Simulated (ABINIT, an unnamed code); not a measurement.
# Quasiparticle gap of NbAgO3 (Pm-3m) in ABINIT, part 3 of 3

Aim: the G0W0 gap of NbAgO3 (Pm-3m) on LDA, step by step.

ABINIT 10.8.3.22 (patched build); LDA and many-body steps on it, plane waves. Known limits of the many-body steps: not at the basis limit; d shell near the gap, gap tends to lie low; no spin-orbit coupling; coarse k mesh.

So far. Step 4 (Empty states on the mesh, 2×2×2 mesh, 60 bands): On this mesh the gap is 1.309 eV. Step 5 (Screening, 2×2×2 mesh, 56 bands, screening to 98 eV): Local fields lower ε∞ by 4 %. On a Γ-centred mesh this coarse the value itself is usually too large, while a short band sum pulls it down.

## 6. Self-energy, 2×2×2 mesh, 56 bands, screening to 98 eV

The self-energy is evaluated for the states that the input lists, and the levels follow from it, in one-shot runs by the linearised quasiparticle equation.

This step: G0W0 on LDA, plane waves, norm-conserving pseudopotentials.

File run.abi:

```
acell 3*1.0 Angstrom
rprim 
  4.023986000000 0.000000000000 0.000000000000
  0.000000000000 4.023986000000 0.000000000000
  0.000000000000 0.000000000000 4.023986000000
ntypat 3
znucl 41 47 8
natom 5
typat 1 2 3 3 3
xred 
  0.000000000000 0.000000000000 0.000000000000
  0.500000000000 0.500000000000 0.500000000000
  0.500000000000 0.000000000000 0.000000000000
  0.000000000000 0.500000000000 0.000000000000
  0.000000000000 0.000000000000 0.500000000000
pp_dirpath "pseudos"
pseudos "Nb.upf, Ag.upf, O.upf"
ecut 39
ngkpt 2 2 2
nshiftk 1
shiftk 0 0 0
kptopt 1
chksymbreak 0
istwfk *1
occopt 1
irdwfk 1
optdriver 4
nband 56
gwcalctyp 0
ecutsigx 39
symsigma 1
nkptgw 3
kptgw 
  0.5000000000 0.5000000000 0.0000000000
  0.5000000000 0.0000000000 0.0000000000
  0.0000000000 0.0000000000 0.0000000000
bdgw 
  23 27
  24 28
  23 28
ecuteps 3.6
irdscr 1
ppmodel 1
indata_prefix "in"
outdata_prefix "out"
tmpdata_prefix "tmp"
```

Run with:

```sh
> abinit run.abi > log
```

Numbers of over 12 decimals in the logs are rounded to 6 here.

Output:

```text
.Version 10.8.3.22 of ABINIT. v10.8.2 released Aug 2026.

 Symmetries : space group Pm -3 m (#221); Bravais cP (primitive cubic)
[... echo of the input left out ...]
== DATASET  1 ==================================================================
-   mpi_nproc: 1, omp_nthreads: -1 (-1 if OMP is not activated)

--- !DatasetInfo
iteration_state: {dtset: 1, }
dimensions: {natom: 5, nkpt: 4, mband: 56, nsppol: 1, nspinor: 1, nspden: 1, mpw: 5137, }
cutoff_energies: {ecut:  39.0, pawecutdg:  -1.0, }
electrons: {nelect:   5.00000000E+01, charge:   0.00000000E+00, occopt:   1.00000000E+00, tsmear:   1.00000000E-02, }

 SIGMA: Calculation of the GW corrections

 Based on a program developped by R.W. Godby, V. Olevano, G. Onida, and L. Reining.
 Incorporated in ABINIT by V. Olevano, G.-M. Rignanese, and M. Torrent.
.Using double precision arithmetic ; gwpc =  8

[... cell and pseudopotentials left out ...]
--------------------------------------------------------------------------------

 ==== K-mesh for the wavefunctions ====
 Number of points in the irreducible wedge :     4
[... list of points left out ...]
 Together with 48 symmetry operations and time-reversal symmetry
 yields     8 points in the full Brillouin Zone.

 ==== Q-mesh for screening function ====
 Number of points in the irreducible wedge :     4
[... list of points left out ...]
 Together with 48 symmetry operations and time-reversal symmetry
 yields     8 points in the full Brillouin Zone.

 vcoul_init : cutoff-mode = AUXILIARY_FUNCTION
 q-points for optical limit:   1
     1)      0.000010    0.000020    0.000030
 setmesh: FFT mesh size selected  =    45x   45x   45
          total number of points  =        91125

 Number of electrons calculated from density =   50.0000; Expected =   50.0000
 average of density, n =  0.113711
 r_s =    1.2805
 omega_plasma =   32.5280 [eV]

 === KS Band Gaps ===
  >>>> For spin  1
   Minimum direct gap =   1.5134 [eV], located at k-point      :   0.5000  0.0000  0.0000
   Fundamental gap    =   1.3087 [eV], Top of valence bands at :   0.5000  0.5000  0.0000
                                       Bottom of conduction at :   0.5000  0.0000  0.0000
 SIGMA fundamental parameters:
 PLASMON POLE MODEL  1
 number of plane-waves for SigmaX                 5137
 number of plane-waves for SigmaC and W            147
 number of plane-waves for wavefunctions          5137
 number of bands                                    56
 number of independent spin polarizations            1
 number of spinorial components                      1
 number of k-points in IBZ                           4
 number of q-points in IBZ                           4
 number of symmetry operations                      48
 number of k-points in BZ                            8
 number of q-points in BZ                            8
 number of frequencies for dSigma/dE                 9
 frequency step for dSigma/dE [eV]                0.25
 number of omega for Sigma on real axis              0
 max omega for Sigma on real axis  [eV]           0.00
 zcut for avoiding poles [eV]                     0.10

 EPSILON^-1 parameters (SCR file):
 dimension of the eps^-1 matrix on file            147
 dimension of the eps^-1 matrix used               147
 number of plane-waves for wavefunctions          5137
 number of bands                                    56
 number of q-points in IBZ                           4
 number of frequencies                               2
 number of real frequencies                          1
 number of imag frequencies                          1

 matrix elements of self-energy operator (all in [eV])

 Perturbative Calculation

--- !SelfEnergy_ee
iteration_state: {dtset: 1, }
kpoint     : [   0.500,    0.500,    0.000, ]
spin       : 1
KS_gap     :    3.797
QP_gap     :    5.132
Delta_QP_KS:    1.335
data: !SigmaeeData |
     Band     E0 <VxcDFT>   SigX SigC(E0)      Z dSigC/dE  Sig(E)    E-E0       E
       23   5.202 -23.628 -29.334   5.649   0.783  -0.277 -23.673  -0.045   5.157
       24   5.202 -23.628 -29.334   5.649   0.783  -0.277 -23.673  -0.045   5.157
       25   5.828 -21.234 -26.089   5.504   0.762  -0.313 -20.739   0.495   6.322
       26   9.625 -18.661 -12.514  -3.801   0.780  -0.282 -16.832   1.830  11.454
       27   9.625 -18.661 -12.514  -3.801   0.780  -0.282 -16.832   1.830  11.454

--- !SelfEnergy_ee
iteration_state: {dtset: 1, }
kpoint     : [   0.500,    0.000,    0.000, ]
spin       : 1
KS_gap     :    1.513
QP_gap     :    3.075
Delta_QP_KS:    1.562
data: !SigmaeeData |
     Band     E0 <VxcDFT>   SigX SigC(E0)      Z dSigC/dE  Sig(E)    E-E0       E
       24   5.623 -22.855 -28.360   5.719   0.774  -0.293 -22.690   0.165   5.788
       25   5.623 -22.855 -28.360   5.719   0.774  -0.293 -22.690   0.165   5.788
       26   7.136 -16.038  -9.802  -4.096   0.807  -0.239 -14.311   1.727   8.863
       27   9.593 -18.628 -12.538  -3.760   0.780  -0.282 -16.811   1.817  11.410
       28   9.593 -18.628 -12.538  -3.760   0.780  -0.282 -16.811   1.817  11.410

--- !SelfEnergy_ee
iteration_state: {dtset: 1, }
kpoint     : [   0.000,    0.000,    0.000, ]
spin       : 1
KS_gap     :    2.559
QP_gap     :    3.688
Delta_QP_KS:    1.129
data: !SigmaeeData |
     Band     E0 <VxcDFT>   SigX SigC(E0)      Z dSigC/dE  Sig(E)    E-E0       E
       23   4.728 -20.178 -25.329   5.838   0.761  -0.315 -19.655   0.523   5.251
       24   4.728 -20.178 -25.329   5.838   0.761  -0.315 -19.655   0.523   5.251
       25   4.728 -20.178 -25.329   5.838   0.761  -0.315 -19.655   0.523   5.251
       26   7.287 -16.852 -10.956  -3.846   0.805  -0.241 -15.200   1.652   8.939
       27   7.287 -16.852 -10.956  -3.846   0.805  -0.241 -15.200   1.652   8.939
       28   7.287 -16.852 -10.956  -3.846   0.805  -0.241 -15.200   1.652   8.939

== END DATASET(S) ==============================================================
================================================================================

 -outvars: echo values of variables after computation  --------
           etotal      0.0000000000E+00
            nband          56
             nkpt           4
          spgroup         221
 [... the other variables as echoed above ...]

 Calculation completed.
```

Numbers from this step:

- G0W0 gap on the points computed: 2.541 eV
- starting gap on the mesh: 1.309 eV
- k of the valence top: 0.5, 0.5, 0
- k of the conduction bottom: 0.5, 0, 0
- Z at the valence top: 0.762
- Z at the conduction bottom: 0.807
- least direct G0W0 gap on the computed points: 3.075 eV

The gap on the mesh goes from 1.31 eV to 2.54 eV, a correction of +1.23 eV.

Limits: finite bands, cutoff and mesh; d shell near the gap, gap tends to lie low; no spin-orbit coupling; coarse k mesh. v1 is the top filled band, c1 the lowest empty one. The levels before and after the correction (eV, zero at the valence-band top of each column):

|  | conduction bottom | valence top |
| --- | --- | --- |
| Kohn-Sham | 1.31 | 0.00 |
| G0W0 | 2.54 | 0.00 |

|  | level | energy (eV) |
| --- | --- | --- |
| Kohn-Sham | (0.5 0.5 0) v3-v2 | -0.625 |
| Kohn-Sham | (0.5 0.5 0) v1 | 0.000 |
| Kohn-Sham | (0.5 0.5 0) c1-c2 | 3.797 |
| Kohn-Sham | (0.5 0 0) v2-v1 | -0.205 |
| Kohn-Sham | (0.5 0 0) c1 | 1.309 |
| Kohn-Sham | (0.5 0 0) c2-c3 | 3.766 |
| G0W0 | (0.5 0.5 0) v3-v2 | -1.165 |
| G0W0 | (0.5 0.5 0) v1 | 0.000 |
| G0W0 | (0.5 0.5 0) c1-c2 | 5.132 |
| G0W0 | (0.5 0 0) v2-v1 | -0.534 |
| G0W0 | (0.5 0 0) c1 | 2.541 |
| G0W0 | (0.5 0 0) c2-c3 | 5.088 |

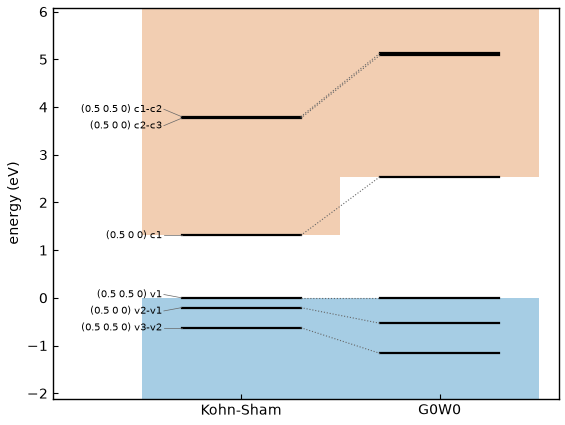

Levels before and after the correction. Shaded: valence and conduction bands.

## 8. Summary of results

* LDA gap: 1.31 eV, indirect
* G0W0 gap on the mesh: 2.54 eV
* GW settings: 2×2×2 mesh, 56 bands, screening to 98 eV, Godby-Needs plasmon pole
* known limits: not at the basis limit; d shell near the gap, gap tends to lie low; no spin-orbit coupling; coarse k mesh

G0W0 moves the gap on the mesh from 1.31 eV to 2.54 eV (+1.23 eV), with Z of 0.76 and 0.81 at the edges. Local fields lower the RPA ε∞ on this mesh from 19.17 to 18.37; a Γ-centred mesh this coarse tends to raise both, most where the direct gap is narrow, while a short band sum lowers them. Only 3 of the mesh's irreducible points were corrected, so a valley elsewhere could overtake. Bands and cutoff are finite, so the gap is not at the basis limit. The miss can reach some tenths of an eV and take either sign; the mesh is an error of its own. In the G0W0 run levels were corrected at 3 k points alone, so a gap called «on the mesh» is the least over those, and an edge elsewhere would be missed. The 2×2×2 mesh is coarse for this cell, which bears on the long-range parts of exchange and screening. This is the ideal cubic cell; many perovskites, halides above all, are cubic only on average, and local tilts or off-centring can widen the gap. A d shell, filled or nearly so, lies near the gap. One-shot GW converges very slowly in bands there, not always from below, and on a semilocal start the gap tends to come out low; starts rich in exact exchange can overshoot instead. The many-body steps are scalar-relativistic: spin-orbit coupling is not in them.

[Paths, hosts, dates, memory and timing lines, banners, echoed tables and standing remarks are left out of the program output.]

[Logs are printed without paths, hosts, clocks, repeated set-up lines and the standing remarks that a program may print on its own settings, such as how far it seeks lower states.]

[Runs of the session that timed out or met a known fault of the program may be left out.]

[Hosts, paths, dates, database ids (printed as entryN), source tags and the programs' standing remarks are cut or masked in the printed files.]

[G0W0 gaps are taken among the corrected bands and points alone; a level outside them can change the order at an edge.]

[Where the unnamed code stands beside ABINIT at settings called matched, ABINIT's density can come from a denser mesh and the files from another edition; pairs whose starting gaps differed by over 0.03 eV were left out, so agreement reads better than it is.]
